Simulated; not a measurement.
# HSF (singlet): wave-function methods side by side at a displaced geometry (v2), cc-pVDZ

How much of the correlation energy of HSF (singlet) does each wave-function method recover here?

Method: cc-pVDZ, core rule «outside noble gas», up to 6 orbitals frozen; program: unnamed code, Gaussian basis.

To be run: UHF; CCSD(T) on RHF; BCCD(T) on RHF; CISD; CCSDT(Q) on RHF.

26 further runs of the same task are left out: 13 for a known fault of the program, 7 that didn't finish, 6 set aside as unsound or not needed.

## 1. The system

The geometry is a PBE0/def2-TZVP stationary point (not a proven minimum) with its atoms shifted at random (size 0.100 Å).

3 atoms, charge 0, spin multiplicity 1.

Atoms are counted from 1 here; the program's logs count them from 0.

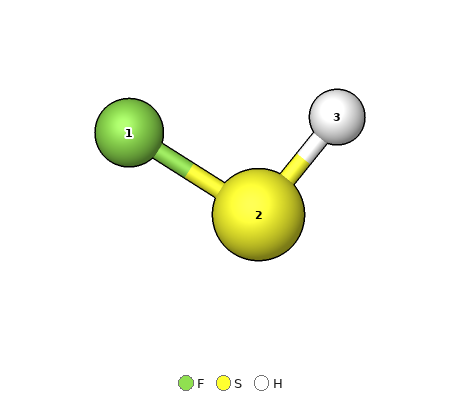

The structure; fluorine green, sulfur yellow, hydrogen white; atoms are numbered from 1 in the order of the file.

Coordinates:

```
F     0.1032    0.0384    1.0214
S    -0.0616   -0.0615   -0.5794
H     0.0150    1.2329   -0.8191
```

In the tables R marks a restricted determinant and U an unrestricted one; energies count from the table's Hartree-Fock row.

## 2. UHF

in.yaml reads:

```yaml
crystal:
  periodic: [false, false, false]
  atoms:
    - {symbol: F, position_ang: [0.103236, 0.038389, 1.021375]}
    - {symbol: S, position_ang: [-0.061638, -0.061501, -0.579413]}
    - {symbol: H, position_ang: [0.014982, 1.232913, -0.819097]}
basis:
  gaussian: {orbitals: cc-pVDZ}
magnetization: {spin_polarized: true, initial_magnetization: 0}
hamiltonian: {xc: hf}
output: {orbitals: {seedname: orbitals}}
```

Launch:

```console
> dft run in.yaml --threads 1 --pin off --events-out ev --progress --plain --max-ram 2393MiB
```

The log of the run:

```text
Functional definition: HF
  name "HF"
  cite "Fock, Z. Phys. 61, 126 (1930) doi:10.1007/BF01340294"
  parent pbe
  exchange = exact_x
  correlation = 0
367 factors; integrals over basis functions are off by at most 7.5e-4 eV
mean field evaluation 1: about -13536.9705 eV, gradient 1.4e1 eV
mean field evaluation 2: about -13537.0047 eV, gradient 1.4e1 eV
mean field evaluation 4: about -13537.7947 eV, gradient 1.5e0 eV
mean field evaluation 8: about -13537.8065 eV, gradient 1.6e-3 eV
mean field -13537.80645143 eV, -497.5052108352 hartree, gradient 2.7e-5 eV, S^2 0.000000; 0 other end points of the search recorded, 0 dependent functions left out
reference -13537.80645143 eV, -497.5052108352 hartree; 13, 13 occupied and 24, 24 virtual orbitals, 367 factors
Total energy: -13537.80645143 eV, -497.5052108352 hartree
```

It took 0.74 s on 1 thread of Arm Neoverse V1, shared host.

From the report: ⟨S²⟩ of the determinant 0.000 (pure singlet: 0.00).

The unrestricted search falls back on the restricted solution.

## 3. CCSD(T) on RHF

in.yaml: that of step 2 with these lines changed.

```diff
@@ -8,4 +8,3 @@
   gaussian: {orbitals: cc-pVDZ}
-magnetization: {spin_polarized: true, initial_magnetization: 0}
-hamiltonian: {xc: hf}
-output: {orbitals: {seedname: orbitals}}
+magnetization: {spin_polarized: false}
+correlation: {method: ccsd_t, electrons: outside_noble_gas}
```

Same command.

The log of the run, shortened:

```text
Functional definition: HF
  name "HF"
  cite "Fock, Z. Phys. 61, 126 (1930) doi:10.1007/BF01340294"
  parent pbe
[...]
367 factors; integrals over basis functions are off by at most 7.5e-4 eV
[...]
mean field -13537.80645143 eV, -497.5052108352 hartree, gradient 2.5e-6 eV, S^2 0.000000; 0 other end points of the search recorded, 0 dependent functions left out
6 core orbitals not correlated: weight in the atoms' cores, before any rotation towards them, 1.000 or more for the frozen orbitals, at most 0.000 for the correlated occupied ones
reference -13537.80645143 eV, -497.5052108352 hartree; 7, 7 occupied and 24, 24 virtual orbitals, 367 factors
second order -8.67246135 eV of doubles, -0.00000000 eV of singles
cycle   1  -8.96096574 eV  change   -2.9e-1 eV  update   6.6e-2
[...]
cycle  10  -9.23741223 eV  change    6.9e-6 eV  update   6.1e-6
perturbative correction -0.17719223 eV, -0.0065116945 hartree
Total energy: -13547.22105590 eV, -497.8511911680 hartree
```

Wall time 0.33 s (1 thread of Arm Neoverse V1, shared host).

From the report: correlation -9.4146 eV; T1 0.011; largest double amplitude 0.04.

## 4. BCCD(T) on RHF

in.yaml: that of step 3 with these lines changed.

```diff
@@ -9,2 +9,2 @@
 magnetization: {spin_polarized: false}
-correlation: {method: ccsd_t, electrons: outside_noble_gas}
+correlation: {method: bccd_t, electrons: outside_noble_gas}
```

The command is unchanged.

The log of the run, shortened:

```text
Functional definition: HF
  name "HF"
  cite "Fock, Z. Phys. 61, 126 (1930) doi:10.1007/BF01340294"
  parent pbe
[...]
367 factors; integrals over basis functions are off by at most 7.5e-4 eV
[...]
mean field -13537.80645143 eV, -497.5052108352 hartree, gradient 2.5e-6 eV, S^2 0.000000; 0 other end points of the search recorded, 0 dependent functions left out
6 core orbitals not correlated: weight in the atoms' cores, before any rotation towards them, 1.000 or more for the frozen orbitals, at most 0.000 for the correlated occupied ones
reference -13537.80645143 eV, -497.5052108352 hartree; 7, 7 occupied and 24, 24 virtual orbitals, 367 factors
second order -8.67246135 eV of doubles, -0.00000000 eV of singles
cycle   1  -8.96169380 eV  change   -2.9e-1 eV  update   6.6e-2
[...]
cycle  10  -9.22286618 eV  change    3.8e-6 eV  update   6.0e-6
perturbative correction -0.19358010 eV, -0.0071139375 hartree
Total energy: -13547.22289771 eV, -497.8512588533 hartree
```

Wall time 0.42 s (1 thread of Arm Neoverse V1, shared host).

From the report: correlation -9.4164 eV; largest double amplitude 0.04.

## 5. CISD

in.yaml: that of step 4 with these lines changed.

```diff
@@ -8,3 +8,2 @@
   gaussian: {orbitals: cc-pVDZ}
-magnetization: {spin_polarized: false}
-correlation: {method: bccd_t, electrons: outside_noble_gas}
+correlation: {active_space: {ras: {orbitals: [7, 0, 24], electrons: 14, max_holes: 2, max_particles: 2}, fixed_orbitals: true}}
```

Launched as before.

The log of the run:

```text
Functional definition: HF
  name "HF"
  cite "Fock, Z. Phys. 61, 126 (1930) doi:10.1007/BF01340294"
  parent pbe
  exchange = exact_x
  correlation = 0
367 factors; integrals over basis functions are off by at most 7.5e-4 eV
mean field evaluation 1: about -13537.0010 eV, gradient 1.9e1 eV
mean field evaluation 2: about -13537.0058 eV, gradient 1.9e1 eV
mean field evaluation 4: about -13537.7960 eV, gradient 2.0e0 eV
mean field evaluation 8: about -13537.8065 eV, gradient 2.9e-5 eV
mean field -13537.80645143 eV, -497.5052108352 hartree, gradient 2.5e-6 eV, S^2 0.000000; 0 other end points of the search recorded, 0 dependent functions left out
reference -13537.80645143 eV, -497.5052108352 hartree; 13, 13 occupied and 24, 24 virtual orbitals, 367 factors
state -13546.35176796 eV, -497.8192454257 hartree
Total energy: -13546.35176796 eV, -497.8192454257 hartree
```

Run time: 0.75 s. Hardware: 1 thread of Arm Neoverse V1, shared host.

From the report: 20,595 determinants.

## 6. CCSDT(Q) on RHF

in.yaml: that of step 5 with these lines changed.

```diff
@@ -8,2 +8,3 @@
   gaussian: {orbitals: cc-pVDZ}
-correlation: {active_space: {ras: {orbitals: [7, 0, 24], electrons: 14, max_holes: 2, max_particles: 2}, fixed_orbitals: true}}
+magnetization: {spin_polarized: false}
+correlation: {method: ccsdt_q, electrons: outside_noble_gas}
```

Same command.

The log of the run, shortened:

```text
Functional definition: HF
  name "HF"
  cite "Fock, Z. Phys. 61, 126 (1930) doi:10.1007/BF01340294"
  parent pbe
[...]
661 factors; integrals over basis functions are off by at most 2.6e-7 eV
[...]
mean field -13537.80659306 eV, -497.5052160401 hartree, gradient 2.9e-6 eV, S^2 0.000000; 0 other end points of the search recorded, 0 dependent functions left out
6 core orbitals not correlated: weight in the atoms' cores, before any rotation towards them, 1.000 or more for the frozen orbitals, at most 0.000 for the correlated occupied ones
reference -13537.80659306 eV, -497.5052160401 hartree; 7, 7 occupied and 24, 24 virtual orbitals, 661 factors
second order -8.67252892 eV of doubles, -0.00000000 eV of singles
cycle   1  -8.96101429 eV  change   -2.9e-1 eV  update   7.4e-2
[...]
cycle  15  -9.42763146 eV  change   -1.2e-7 eV  update   8.8e-7
perturbative correction -0.02113346 eV, -0.0007766404 hartree
Total energy: -13547.25535798 eV, -497.8524517464 hartree
```

It took 4.7 s on 1 thread of Arm Neoverse V1, shared host.

From the report: correlation -9.4488 eV; T1 0.011; largest double amplitude 0.05.

## 7. All levels against the top one

The yardstick is RCCSDT(Q), where the cluster series has nearly closed. Rows without a time come out of other runs: HF, MP2 and CCSD of CCSD(T), CCSDT of CCSDT(Q).

```csv
method,energy from the lowest RHF (meV),from RCCSDT(Q) (meV),time
RHF,0.0,+9448.9,
RMP2,-8672.5,+776.4,
CISD,-8545.3,+903.6,0.75 s
RCCSD,-9237.4,+211.5,
RCCSD(T),-9414.6,+34.3,0.33 s
BCCD(T),-9416.4,+32.5,0.42 s
RCCSDT,-9427.8,+21.1,
RCCSDT(Q),-9448.9,0,4.7 s
```

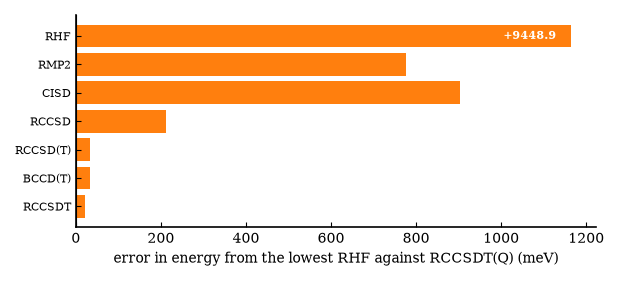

How far each level lands from RCCSDT(Q). Bars with a number in them are cut short.

## 8. Results

```
                         quantity                      value
   RCCSDT(Q) below the RHF energy                 -9.4489 eV
              RMP2 from RCCSDT(Q)                 +776.4 meV
             RCCSD from RCCSDT(Q)                 +211.5 meV
          RCCSD(T) from RCCSDT(Q)                  +34.3 meV
levels within 1 kcal/mol (43 meV)  RCCSD(T), BCCD(T), RCCSDT
                    T1 diagnostic                      0.011
```

In words: RCCSD(T) lands +34.3 meV from the yardstick (0.4 % of the correlation energy). These misses are within one basis, not against nature.
